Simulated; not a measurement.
# GaN (charge +4): single-point calculation

System: GaN (F-43m, 2 atoms in the cell, total charge +4).
Method: DFT, PBE, plane waves, PAW, spin-orbit coupling.

The structure derives from a Materials Project entry. Some settings of this run were made unusual or wrong on purpose. Figures and captions count atoms from 1; the log counts them from 0 in places.

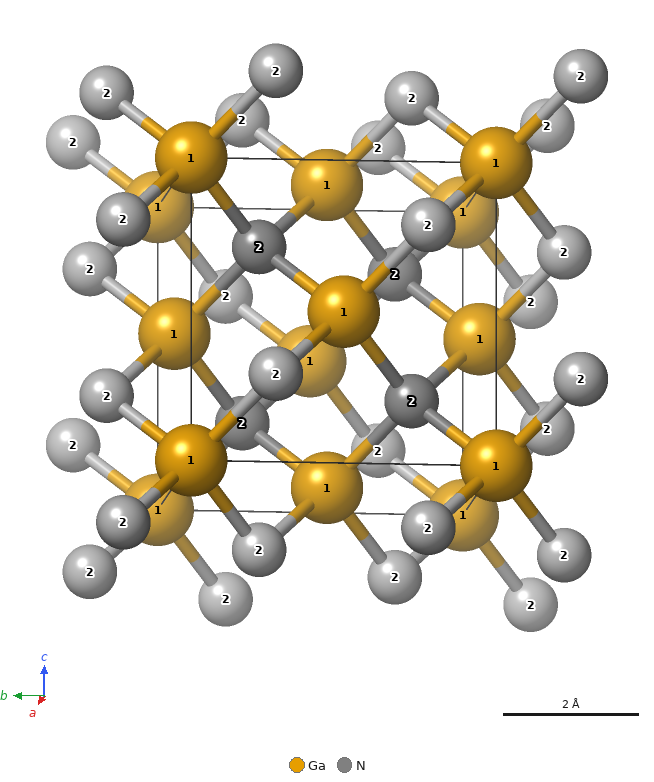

**Figure 1.** The input geometry (ball-and-stick view of the cell 4 times as large as that of the calculation, set on its symmetry axes, seen at an oblique angle; neighbours outside the cell are drawn fainter; atoms are numbered from 1 in the order of the input).

**What the run reported**

- outcome: converged
- space group (tolerance 0.01 Å): F-43m (216)
- electrons treated: 14
- free energy: −4190.6178 eV
- Fermi energy: 2.204 eV
- gap on the k-point mesh: none (metallic)
- net moment of the cell: 0.00 μB
- integrated absolute moment: 0.00 μB
- pressure: 117.61 GPa
- largest force (length of the vector): under 0.001 eV/Å
- hardware: 1 thread of AMD EPYC 7571, 64 GiB of memory available, shared host
- wall time: 17 s
- peak memory: 0.43 GiB

The input was spoiled on purpose: a charge that the system can't hold (`total_charge`). The cell cannot bind or give up so many electrons; the background charge dominates. The program still converged, but the numbers can't be taken as results for the intended system.

**The input**
```yaml
crystal:
  lattice:
    - [0.0, 2.2742384951, 2.2742384951]
    - [2.2742384951, 0.0, 2.2742384951]
    - [2.2742384951, 2.2742384951, 0.0]
  atoms:
    - { symbol: Ga, position: [0.0, 0.0, 0.0] }
    - { symbol: "N", position: [0.75, 0.75, 0.75] }
basis:
  ecutwfc: 420
kpoints:
  mp_grid: { grid: [10, 10, 10] }
hamiltonian:
  xc: pbe
scf:
  occupations: { method: gaussian, width: 0.02 }
  max_iter: 50
output:
  forces: true
  eigenvalues: true
  stress: true
magnetization:
  noncollinear: true
  spin_orbit: true
total_charge: 4
```

Launched with:
```bash
dft run input.yaml --threads 1 --pin off --max-ram 2560MiB --backend cpu --events-out ev --progress --plain --runs-dir out
```

**What the program printed**
```
Engine: dft, x86_64-unknown-linux-gnu
Pseudopotentials: kind: paw_fr
Pseudopotential: Ga, paw_fr, valence charge 13, recommended cutoff 420 eV (normal), Ga.paw#standard-fr
Pseudopotential: N, paw_fr, valence charge 5, recommended cutoff 420 eV (normal), N.paw#standard-fr
Functional definition: PBE
  parameter kappa = 0.804
  parameter beta = 0.06672455060314922
  exchange = pbe_x(kappa = kappa, mu = beta*pi^2/3)
  correlation = pbe_c(beta = beta)
non-collinear run that drives no moment, with spin-orbit: no starting moment large enough to seed its density (crystal.atoms[].spin), no starting occupations that ask for one, no magnetisation constraint and no magnetic field, so the semilocal B_xc is pinned to zero
Crystal: 2 atoms, lattice volume = 23.525 Å³
Basis set: ecut = 420 eV, 459 PW (Γ), exchange–correlation on 48×48×48 points (8 copies of the dense FFT grid, shifted against one another)
Bands: 22, of which v1, the nominal top of the filled ones, is band 14 counted from 1 (13 counted from 0)
Symmetry: 24 space group operations + 24 with time reversal
Magnetic group: BNS 216.75 (UNI 1577), of the structure as read, at distance tolerance 2.9e-5 Å
k-points: 47 of 1000 (time reversal used)
Projection manifold: j_resolved (fully-relativistic pseudo-atomic orbitals)
Non-local potential: Ga, projectors of the file, l = 0: 2, l = 1: 4, l = 2: 6, l = 3: 2
Non-local potential: N, projectors of the file, l = 0: 2, l = 1: 4, l = 2: 2
PAW form: soft (Blöchl's): semilocal exchange-correlation on the pseudo side does not see the compensation charge
PAW one-centre angular grid: Ga, 590 points (default); XC on 64 Gauss nodes
PAW one-centre angular grid: N, 110 points (default); XC on 64 Gauss nodes
Initial density: superposition of atomic densities (chi_scale 0.1, normalization cell, long waves kept (reshape's long-wave potential 0.00 eV rms))
Initial wavefunctions: pseudopotential atomic-orbital guess
Functional: x = pbe(κ = 0.804, μ = 0.2195149727645171), c = pbe(β = 0.06672455060314922)
SCF iter   1: F=—  HF=-4240.772575 eV  |F-HF|=—  |Δ(HF+E_count)|=         —  Δρ=7.95e-1  dr2=8.32e1  dr2_m=0.00e0 (ungated)  ethr=3.10e-3  |M|=0.00e0 ∫|m|=0.00e0 μB  |m|>n=0.0e0 m-floor=0.0e0 τ_xc=0.0e0  β_m=0.30  ⟨swp⟩=4.7  Hψ=6022  notcnv=0
preconditioner: auto → none  [metal: Δε(μ)=0.007 eV  Ē_g=11.362 eV  σ=0.020 eV  W_gap=0.18  n_scr=8 (ndim 8)  ℏωp=15.3 eV  f_vac=0.000  D(μ)=2.66/eV (n_scr^D=26)  sad-step TF]
SCF iter   2: F=—  HF=-4214.997820 eV  |F-HF|=—  |Δ(HF+E_count)|=    2.58e1  Δρ=5.72e-1  dr2=4.57e1  dr2_m=0.00e0 (ungated)  ethr=3.10e-3  |M|=0.00e0 ∫|m|=0.00e0 μB  |m|>n=0.0e0 m-floor=0.0e0 τ_xc=0.0e0  β_m=0.65  ⟨swp⟩=3.3  Hψ=2987  notcnv=0  defer=170
SCF iter   3: F=—  HF=-4189.773241 eV  |F-HF|=—  |Δ(HF+E_count)|=    2.52e1  Δρ=6.00e-2  dr2=8.78e-1  dr2_m=0.00e0 (ungated)  ethr=3.10e-3  |M|=0.00e0 ∫|m|=0.00e0 μB  |m|>n=0.0e0 m-floor=0.0e0 τ_xc=0.0e0  β_m=0.65  ⟨swp⟩=4.7  Hψ=2864  notcnv=0  defer=170
SCF iter   4: F=—  HF=-4190.451320 eV  |F-HF|=—  |Δ(HF+E_count)|=   6.78e-1  Δρ=7.66e-2  dr2=5.60e-1  dr2_m=0.00e0 (ungated)  ethr=3.10e-3  |M|=0.00e0 ∫|m|=0.00e0 μB  |m|>n=0.0e0 m-floor=0.0e0 τ_xc=0.0e0  β_m=0.82  ⟨swp⟩=3.2  Hψ=2013  notcnv=0  defer=170
SCF iter   5: F=—  HF=-4190.754112 eV  |F-HF|=—  |Δ(HF+E_count)|=   3.03e-1  Δρ=3.67e-2  dr2=3.43e-1  dr2_m=0.00e0 (ungated)  ethr=3.10e-3  |M|=0.00e0 ∫|m|=0.00e0 μB  |m|>n=0.0e0 m-floor=0.0e0 τ_xc=0.0e0  β_m=0.70  ⟨swp⟩=3.1  Hψ=2203  notcnv=0  defer=169
SCF iter   6: F=—  HF=-4190.666424 eV  |F-HF|=—  |Δ(HF+E_count)|=   8.77e-2  Δρ=2.38e-2  dr2=1.35e-1  dr2_m=0.00e0 (ungated)  ethr=2.45e-3  |M|=0.00e0 ∫|m|=0.00e0 μB  |m|>n=0.0e0 m-floor=0.0e0 τ_xc=0.0e0  β_m=0.85  ⟨swp⟩=2.0  Hψ=1620  notcnv=0  defer=170
SCF iter   7: F=—  HF=-4190.619754 eV  |F-HF|=—  |Δ(HF+E_count)|=   4.67e-2  Δρ=4.82e-3  dr2=5.81e-3  dr2_m=0.00e0 (ungated)  ethr=9.67e-4  |M|=0.00e0 ∫|m|=0.00e0 μB  |m|>n=0.0e0 m-floor=0.0e0 τ_xc=0.0e0  β_m=0.79  ⟨swp⟩=3.1  Hψ=1743  notcnv=0  defer=170
SCF iter   8: F=—  HF=-4190.618005 eV  |F-HF|=—  |Δ(HF+E_count)|=   1.75e-3  Δρ=1.84e-3  dr2=6.03e-4  dr2_m=0.00e0 (ungated)  ethr=4.15e-5  |M|=0.00e0 ∫|m|=0.00e0 μB  |m|>n=0.0e0 m-floor=0.0e0 τ_xc=0.0e0  β_m=0.69  ⟨swp⟩=2.1  Hψ=1631  notcnv=0  defer=170
SCF iter   9: F=—  HF=-4190.617834 eV  |F-HF|=—  |Δ(HF+E_count)|=   1.71e-4  Δρ=8.02e-5  dr2=1.01e-6  dr2_m=0.00e0 (ungated)  ethr=4.31e-6  |M|=0.00e0 ∫|m|=0.00e0 μB  |m|>n=0.0e0 m-floor=0.0e0 τ_xc=0.0e0  β_m=0.85  ⟨swp⟩=2.9  Hψ=1727  notcnv=0  defer=170
SCF iter  10: F=—  HF=-4190.617832 eV  |F-HF|=—  |Δ(HF+E_count)|=   2.21e-6  Δρ=7.13e-5  dr2=7.65e-7  dr2_m=0.00e0 (ungated)  ethr=7.22e-9  |M|=0.00e0 ∫|m|=0.00e0 μB  |m|>n=0.0e0 m-floor=0.0e0 τ_xc=0.0e0  β_m=0.92  ⟨swp⟩=2.0  Hψ=1520  notcnv=0  defer=170
SCF iter  11: F=—  HF=-4190.617832 eV  |F-HF|=—  |Δ(HF+E_count)|=   1.78e-7  Δρ=3.22e-5  dr2=1.59e-7  dr2_m=0.00e0 (ungated)  ethr=5.46e-9  |M|=0.00e0 ∫|m|=0.00e0 μB  |m|>n=0.0e0 m-floor=0.0e0 τ_xc=0.0e0  β_m=0.50  ⟨swp⟩=1.1  Hψ=906  notcnv=0  defer=170
SCF iter  12: F=-4190.617832 eV  HF=-4190.617832 eV  |F-HF|=9.53e-9  |Δ(HF+E_count)|=   4.40e-8  Δρ=7.56e-6  dr2=8.61e-9  dr2_m=0.00e0 (ungated)  ethr=7.14e-10  |M|=0.00e0 ∫|m|=0.00e0 μB  |m|>n=0.0e0 m-floor=0.0e0 τ_xc=0.0e0  ⟨swp⟩=10.4  Hψ=5714  notcnv=0
SCF 1 converged in 12 iterations: F = -4190.617832 eV  dr2 = 8.61e-9
  greatest PAW one-centre occupation: 0.990 electrons in one spin orbital (limit 2), on the Ga atom at site 0 (counted from 0), in its partial waves of l = 2
```

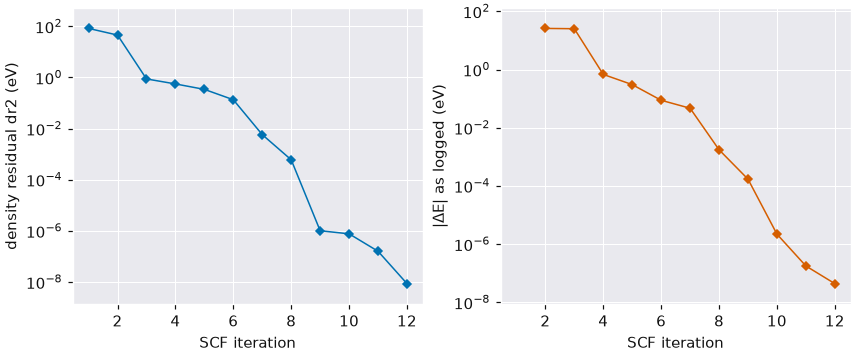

**Figure 2.** Convergence of the self-consistent field: density residual dr2 and size of the energy change against the SCF iteration. The residual falls at every step.

```
SCF converged after 12 iterations
Magnetization: |M| = 0.0000 μB,  M = (+0.0000, +0.0000, +0.0000) μB
Absolute magnetization: 0.0000 μB (∫|m|)
  site 0: m = (+0.0000, +0.0000, +0.0000) μB, |m| = 0.0000 μB  (R = 0.81 Å)
  site 1: m = (+0.0000, +0.0000, +0.0000) μB, |m| = 0.0000 μB  (R = 0.81 Å)
Free energy (F): -4190.617832 eV
Harris-Foulkes:  -4190.617832 eV  (|F-HF|=9.53e-9)
Internal energy: -4190.617199 eV  (E = F + TS)
E sigma→0 (E₀):  -4190.617515 eV
Entropy (-TS):   -0.000633 eV (-0.317 meV/atom)
Fermi energy:    2.204212 eV
--- Per-component energies (eV) ---
  E_band       = -60.001380
  E_kinetic    = 177.897982
  E_local      = -1926.787603  (includes V_loc(G=0)·N_el)
  E_nonlocal   = 462.162795
  E_hartree    = 867.592458
  E_xc         = -84.869839
  E_vxc        = -77.102764  (∫ρ·V_xc dr)
  E_paw        = -2113.653214  (= ΣΔE_a)
  E_vpaw       = -431.352212  (= ΣTr[D̂ρ^β])
  E_aug_tail   = -0.000020  (compensation charges beyond the density's cutoff)
  E_ewald      = -1572.959758
  E_smearing   = -0.000633  (= −TS)
  E_closure    = -0.000000  (closes the sum)
  E_deformation_potential = 69.899851  (in the stress; not in F)
  Σ components = -4190.617832   (vs F -4190.617832, Δ=0.00e0)
--- Forces (eV/Å), atoms counted from 1 ---
  atom   1  Ga    -0.00000000     0.00000000    -0.00000000
  atom   2  N      0.00000000    -0.00000000     0.00000000
  max |Σ_I F_I| component: 2.78e-17 eV/Å
--- Stress (GPa, compression-positive) ---
      117.614386      -0.000000       0.000000
       -0.000000     117.614386      -0.000000
        0.000000      -0.000000     117.614386
  P = ⅓ Tr σ = 117.6144 GPa (1176.144 kbar)
--- Band table (eV; the first three rows and the last of 47) ---
  k-point 0: bands = ["-10.2070", "-10.2070", "-4.8798", "-4.8798", "-4.8798", "-4.8798", "-4.5487", "-4.5487", "-4.1431", "-4.1431", "-4.1431", "-4.1431", "3.6673", "3.6673", "3.6707", "3.6707", "3.6707", "3.6707", "11.1205", "11.1205", "21.0236", "21.0236"]
  k-point 1: bands = ["-10.1555", "-10.1555", "-4.8840", "-4.8592", "-4.8453", "-4.8453", "-4.5242", "-4.5242", "-4.1532", "-4.1441", "-4.1441", "-4.1234", "3.3598", "3.3598", "3.6205", "3.6219", "3.6219", "3.6278", "11.4088", "11.4088", "20.6861", "20.6861"]
  k-point 2: bands = ["-10.0206", "-10.0206", "-4.8720", "-4.8311", "-4.7475", "-4.7475", "-4.4518", "-4.4518", "-4.1480", "-4.1370", "-4.1370", "-4.0988", "2.5822", "2.5822", "3.4995", "3.5032", "3.5032", "3.5114", "12.1202", "12.1202", "19.6411", "19.6411"]
  k-point 46: bands = ["-9.5126", "-9.5087", "-4.6981", "-4.6485", "-4.6128", "-4.3299", "-4.2700", "-4.2214", "-4.1172", "-4.0683", "-3.6426", "-3.5287", "0.9078", "0.9191", "2.2473", "2.2594", "2.3147", "2.3328", "15.0533", "15.0615", "17.0718", "17.1424"]
```
